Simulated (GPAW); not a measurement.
# Cost against accuracy in the optics of SiC (Moissanite 3C)

Settings are changed, step by step, from a base run on SiC (Moissanite 3C).

Calculated with GPAW 26.7.0; DFT, PBE, plane-wave PAW (GPAW data sets), scalar-relativistic, RPA, optical limit.

## Step 1: The structure

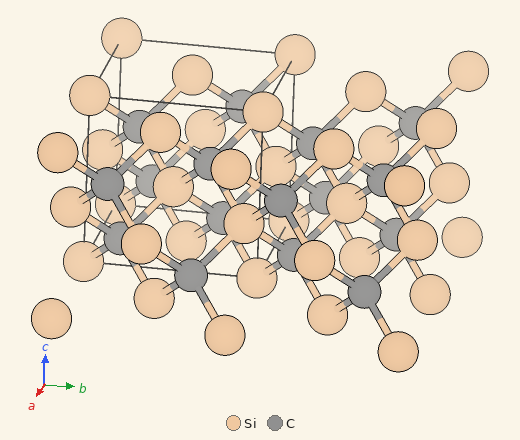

Start, viewed slightly off an axis; silicon light orange, carbon grey. 2×2×1 cells are drawn. This picture shows the conventional cell, with its axes. Bonds to atoms that aren't drawn are left out. Some periodic images of atoms are drawn too.

Structure file:

```xyz
2
Lattice="0.0000 2.1790 2.1790 2.1790 0.0000 2.1790 2.1790 2.1790 0.0000" Properties=species:S:1:pos:R:3 pbc="T T T"
Si    0.0000    0.0000    0.0000
C     3.2685    3.2685    3.2685
```

## Step 2: Dielectric function, RPA

Transitions between filled and empty bands, summed over the zone, give the optical response, so mesh, band count and broadening shape it.

The induced potential is part of this response.

df.py

```python
from gpaw.response.df import DielectricFunction

df = DielectricFunction('full.gpw', frequencies={'type': 'nonlinear', 'domega0': 0.03, 'omega2': 8},
                        ecut=50,
                        eta=0.15,
                        nbands=17,
                        txt='df.txt')
for direction in ['x']:
    df.get_dielectric_function(xc='RPA', direction=direction, filename=f'df_{direction}.csv')
```

Command:

```bash
OMP_NUM_THREADS=1 python df.py
```

Numbers of over 12 decimals in the logs are rounded to 6 here.

Output:

```text
Using integrator: PointIntegrator
NonLinearFrequencyDescriptor(from 0.000 to 49.462 eV, 464 points)
Nonperiodic BCs:  [False False False]
Using integrator: PointIntegrator
NonLinearFrequencyDescriptor(from 0.000 to 49.462 eV, 464 points)
Nonperiodic BCs:  [False False False]

Calculating chi0 body with:
    Ground state adapter containing:
    Number of spins: 1
    Number of kpoints: 2744
    Number of irreducible kpoints: 104
    Number of completely occupied states: 4
    Number of partially occupied states: 4

    Linear response parametrization:
    q_c: [0.0, 0.0, 0.0]
[...]
Calculating chi0 optical extensions with:
    Ground state adapter containing:
    Number of spins: 1
    Number of kpoints: 2744
    Number of irreducible kpoints: 104
    Number of completely occupied states: 4
    Number of partially occupied states: 4

    Linear response parametrization:
    Number of frequency points: 464
    Planewave cutoff: 50.0
    Number of bands: 17
    Number of planewaves: 15
    Broadening (eta): 0.15
Integrating chi0 head and wings.

Symmetries of q_c:
    Direct symmetries (Uq -> q): 24
    Indirect symmetries (TUq -> q): 24
In total 48 allowed symmetries.

104 groups of equivalent kpoints. 96.209913% reduction.

Integral kind: spectral function wings
```

The job ended after 4.3 s (1 thread of Intel Xeon Platinum 8375C at 2.90GHz (Ice Lake), shared host; peak memory 0.2 GiB).

This step gave:

* electronic dielectric constant ε∞, mean over x, y and z (by symmetry where fewer were run): 6.719
* main peak of Im epsilon, first axis: 6.805 eV

The Im ε, E ∥ x has structure finer than the step of the table below, so its rows give means over 1 eV, whole bins alone (the curve runs from 0 to 14.0 eV). Peaks (eV: height): 6.8: 21.9, 8.3: 13.8.

Values under the direct gap are tails of Lorentzian lines. Im ε, E ∥ x against photon energy; means over each step:

```
photon energy (eV)  Im ε, E ∥ x
                 1       0.0339
                 2       0.0789
                 3        0.161
                 4        0.475
                 5         3.12
                 6         9.63
                 7         16.2
                 8         11.0
                 9         8.54
                10         6.11
                11         3.88
                12         2.71
                13         2.26
```

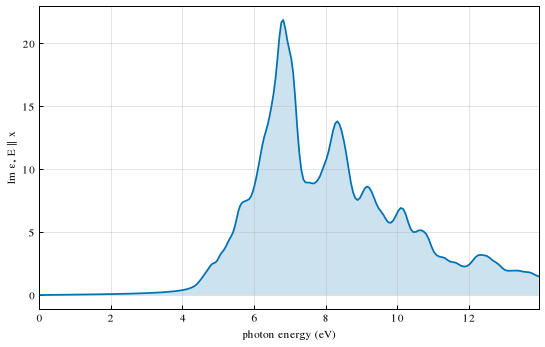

Im ε, E ∥ x, plotted against photon energy.

## Step 3: Scissors of 0.4 eV

A scissors shift moves all empty bands up rigidly, as a cheap stand-in for the quasiparticle correction.

df.py: that of step 2 with these lines changed.

```diff
@@ -6,2 +6,3 @@
                         nbands=17,
+                        eshift=0.4,
                         txt='df.txt')
```

Command:

```bash
OMP_NUM_THREADS=1 python df.py
```

Output:

```text
Using integrator: PointIntegrator
NonLinearFrequencyDescriptor(from 0.000 to 49.462 eV, 464 points)
Nonperiodic BCs:  [False False False]
Using integrator: PointIntegrator
NonLinearFrequencyDescriptor(from 0.000 to 49.462 eV, 464 points)
Nonperiodic BCs:  [False False False]

Calculating chi0 body with:
    Ground state adapter containing:
    Number of spins: 1
    Number of kpoints: 2744
    Number of irreducible kpoints: 104
    Number of completely occupied states: 4
    Number of partially occupied states: 4

    Linear response parametrization:
    q_c: [0.0, 0.0, 0.0]
[...]
Calculating chi0 optical extensions with:
    Ground state adapter containing:
    Number of spins: 1
    Number of kpoints: 2744
    Number of irreducible kpoints: 104
    Number of completely occupied states: 4
    Number of partially occupied states: 4

    Linear response parametrization:
    Number of frequency points: 464
    Planewave cutoff: 50.0
    Number of bands: 17
    Number of planewaves: 15
    Broadening (eta): 0.15
Integrating chi0 head and wings.

Symmetries of q_c:
    Direct symmetries (Uq -> q): 24
    Indirect symmetries (TUq -> q): 24
In total 48 allowed symmetries.

104 groups of equivalent kpoints. 96.209913% reduction.

Integral kind: spectral function wings
```

Elapsed: 5.2 s, on 1 thread; peak memory 0.2 GiB.

Read-outs, printed or worked out from the files:

* electronic dielectric constant ε∞, mean over x, y and z (by symmetry where fewer were run): 6.438
* main peak of Im epsilon, first axis: 7.205 eV

The Im ε has structure finer than the step of the table below, so its rows give means over 1 eV, whole bins alone (the curve runs from 0 to 14.0 eV). Peaks (eV: height): base run 6.8: 21.9, 8.3: 13.8; scissors of 0.4 eV 7.2: 21.9, 8.7: 13.8.

The runs together. The Im ε by photon energy; means over each step:

```
photon energy (eV)  base run  scissors of 0.4 eV
                 1    0.0339              0.0283
                 2    0.0789              0.0646
                 3     0.161               0.125
                 4     0.475               0.274
                 5      3.12                1.65
                 6      9.63                6.36
                 7      16.2                16.6
                 8      11.0                10.4
                 9      8.54                10.6
                10      6.11                6.94
                11      3.88                5.08
                12      2.71                2.65
                13      2.26                2.73
```

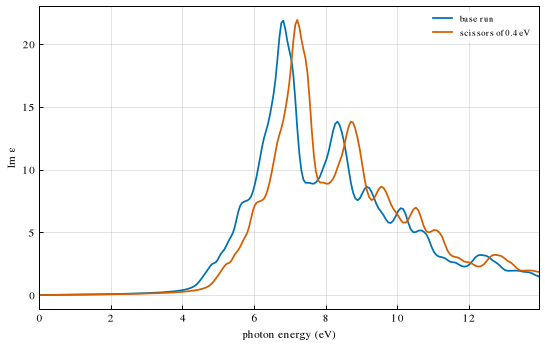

Im ε, plotted against photon energy.

ε∞ goes from 6.72 to 6.44 and the main peak goes from 6.80 to 7.21 eV, at about the same cost.

## Step 4: Scissors of 0.8 eV

The gap is opened by hand; the transitions move up and the static response falls.

df.py: that of step 3 with these lines changed.

```diff
@@ -6,3 +6,3 @@
                         nbands=17,
-                        eshift=0.4,
+                        eshift=0.8,
                         txt='df.txt')
```

Command:

```bash
OMP_NUM_THREADS=1 python df.py
```

Output:

```text
Using integrator: PointIntegrator
NonLinearFrequencyDescriptor(from 0.000 to 49.462 eV, 464 points)
Nonperiodic BCs:  [False False False]
Using integrator: PointIntegrator
NonLinearFrequencyDescriptor(from 0.000 to 49.462 eV, 464 points)
Nonperiodic BCs:  [False False False]

Calculating chi0 body with:
    Ground state adapter containing:
    Number of spins: 1
    Number of kpoints: 2744
    Number of irreducible kpoints: 104
    Number of completely occupied states: 4
    Number of partially occupied states: 4

    Linear response parametrization:
    q_c: [0.0, 0.0, 0.0]
[...]
Calculating chi0 optical extensions with:
    Ground state adapter containing:
    Number of spins: 1
    Number of kpoints: 2744
    Number of irreducible kpoints: 104
    Number of completely occupied states: 4
    Number of partially occupied states: 4

    Linear response parametrization:
    Number of frequency points: 464
    Planewave cutoff: 50.0
    Number of bands: 17
    Number of planewaves: 15
    Broadening (eta): 0.15
Integrating chi0 head and wings.

Symmetries of q_c:
    Direct symmetries (Uq -> q): 24
    Indirect symmetries (TUq -> q): 24
In total 48 allowed symmetries.

104 groups of equivalent kpoints. 96.209913% reduction.

Integral kind: spectral function wings
```

The job ended after 4.2 s (1 thread; peak memory 0.2 GiB).

Read-outs, printed or worked out from the files:

* electronic dielectric constant ε∞, mean over x, y and z (by symmetry where fewer were run): 6.184
* main peak of Im epsilon, first axis: 7.605 eV

The Im ε has structure finer than the step of the table below, so its rows give means over 1 eV, whole bins alone (the curve runs from 0 to 14.0 eV). Peaks (eV: height): base run 6.8: 21.9, 8.3: 13.8; scissors of 0.8 eV 7.6: 21.9, 9.2: 13.8.

The runs together. Im ε against photon energy; means over each step:

```
photon energy (eV)  base run  scissors of 0.8 eV
                 1    0.0339              0.0240
                 2    0.0789              0.0538
                 3     0.161              0.0999
                 4     0.475               0.195
                 5      3.12               0.743
                 6      9.63                4.17
                 7      16.2                11.8
                 8      11.0                14.5
                 9      8.54                11.4
                10      6.11                7.69
                11      3.88                5.87
                12      2.71                3.39
                13      2.26                2.78
```

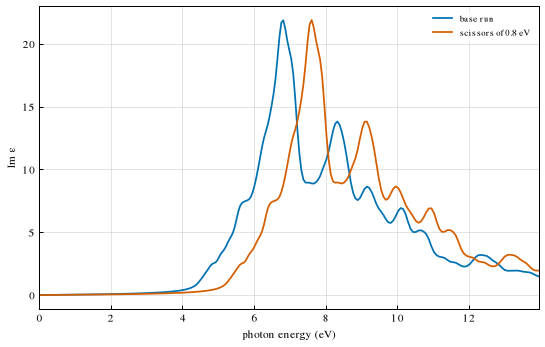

Im ε, plotted against photon energy.

ε∞ goes from 6.72 to 6.18 and the main peak goes from 6.80 to 7.61 eV, at about the same cost.

## Step 5: Scissors of 1.2 eV

df.py: that of step 4 with these lines changed.

```diff
@@ -6,3 +6,3 @@
                         nbands=17,
-                        eshift=0.8,
+                        eshift=1.2,
                         txt='df.txt')
```

Command:

```bash
OMP_NUM_THREADS=1 python df.py
```

Output:

```text
Using integrator: PointIntegrator
NonLinearFrequencyDescriptor(from 0.000 to 49.462 eV, 464 points)
Nonperiodic BCs:  [False False False]
Using integrator: PointIntegrator
NonLinearFrequencyDescriptor(from 0.000 to 49.462 eV, 464 points)
Nonperiodic BCs:  [False False False]

Calculating chi0 body with:
    Ground state adapter containing:
    Number of spins: 1
    Number of kpoints: 2744
    Number of irreducible kpoints: 104
    Number of completely occupied states: 4
    Number of partially occupied states: 4

    Linear response parametrization:
    q_c: [0.0, 0.0, 0.0]
[...]
Calculating chi0 optical extensions with:
    Ground state adapter containing:
    Number of spins: 1
    Number of kpoints: 2744
    Number of irreducible kpoints: 104
    Number of completely occupied states: 4
    Number of partially occupied states: 4

    Linear response parametrization:
    Number of frequency points: 464
    Planewave cutoff: 50.0
    Number of bands: 17
    Number of planewaves: 15
    Broadening (eta): 0.15
Integrating chi0 head and wings.

Symmetries of q_c:
    Direct symmetries (Uq -> q): 24
    Indirect symmetries (TUq -> q): 24
In total 48 allowed symmetries.

104 groups of equivalent kpoints. 96.209913% reduction.

Integral kind: spectral function wings
```

Wall time 3.9 s (1 thread); peak memory 0.2 GiB.

Numbers from this step:

```
electronic dielectric constant ε∞, mean over x, y and z (by symmetry where fewer were run) : 5.955
main peak of Im epsilon, first axis                                                        : 8.005 eV
```

The Im ε has structure finer than the step of the table below, so its rows give means over 0.5 eV, whole bins alone (the curve runs from 0 to 14.0 eV). Peaks (eV: height): base run 6.82: 21.9, 8.33: 13.8; scissors of 1.2 eV 8.03: 21.8, 9.55: 13.8.

The runs together. The Im ε by photon energy; means over each step:

```
photon energy (eV)  base run  scissors of 1.2 eV
               0.5    0.0162             0.00996
               1.0    0.0336              0.0204
               1.5    0.0535              0.0319
               2.0    0.0780              0.0451
               2.5     0.110              0.0609
               3.0     0.157              0.0811
               3.5     0.235               0.108
               4.0     0.406               0.147
               4.5      1.24               0.208
               5.0      2.99               0.325
               5.5      5.88               0.743
               6.0      9.02                2.28
               6.5      15.8                4.47
               7.0      18.6                7.65
               7.5      9.33                12.6
               8.0      10.9                19.8
               8.5      11.9                12.0
               9.0      8.11                9.54
               9.5      6.95                12.8
              10.0      6.36                8.72
              10.5      5.26                7.89
              11.0      3.80                6.18
              11.5      2.69                5.94
              12.0      2.56                4.61
              12.5      3.01                2.95
              13.0      2.13                2.44
              13.5      1.87                3.05
```

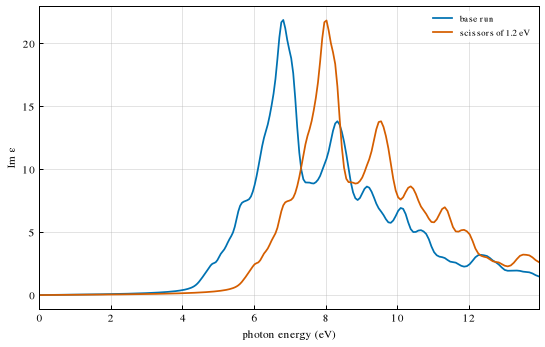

Im ε, plotted against photon energy.

ε∞ goes from 6.72 to 5.95 and the main peak goes from 6.80 to 8.01 eV, at about the same cost.

## Step 6: Scissors of 1.6 eV

df.py: that of step 5 with these lines changed.

```diff
@@ -6,3 +6,3 @@
                         nbands=17,
-                        eshift=1.2,
+                        eshift=1.6,
                         txt='df.txt')
```

Command:

```bash
OMP_NUM_THREADS=1 python df.py
```

Output:

```text
Using integrator: PointIntegrator
NonLinearFrequencyDescriptor(from 0.000 to 49.462 eV, 464 points)
Nonperiodic BCs:  [False False False]
Using integrator: PointIntegrator
NonLinearFrequencyDescriptor(from 0.000 to 49.462 eV, 464 points)
Nonperiodic BCs:  [False False False]

Calculating chi0 body with:
    Ground state adapter containing:
    Number of spins: 1
    Number of kpoints: 2744
    Number of irreducible kpoints: 104
    Number of completely occupied states: 4
    Number of partially occupied states: 4

    Linear response parametrization:
    q_c: [0.0, 0.0, 0.0]
[...]
Calculating chi0 optical extensions with:
    Ground state adapter containing:
    Number of spins: 1
    Number of kpoints: 2744
    Number of irreducible kpoints: 104
    Number of completely occupied states: 4
    Number of partially occupied states: 4

    Linear response parametrization:
    Number of frequency points: 464
    Planewave cutoff: 50.0
    Number of bands: 17
    Number of planewaves: 15
    Broadening (eta): 0.15
Integrating chi0 head and wings.

Symmetries of q_c:
    Direct symmetries (Uq -> q): 24
    Indirect symmetries (TUq -> q): 24
In total 48 allowed symmetries.

104 groups of equivalent kpoints. 96.209913% reduction.

Integral kind: spectral function wings
```

Elapsed: 3.8 s, on 1 thread; peak memory 0.2 GiB.

Numbers from this step:

- electronic dielectric constant ε∞, mean over x, y and z (by symmetry where fewer were run): 5.745
- main peak of Im epsilon, first axis: 8.405 eV

(Continued in part 2 of 2.)

[Machine, clock and banner lines and Python warnings are left out of the logs.]

[Logs are printed without paths, hosts, clocks, repeated set-up lines and the standing remarks that a program may print on its own settings, such as how far it seeks lower states.]

[Hosts, paths, dates, database ids (printed as entryN), source tags and the programs' standing remarks are cut or masked in the printed files.]
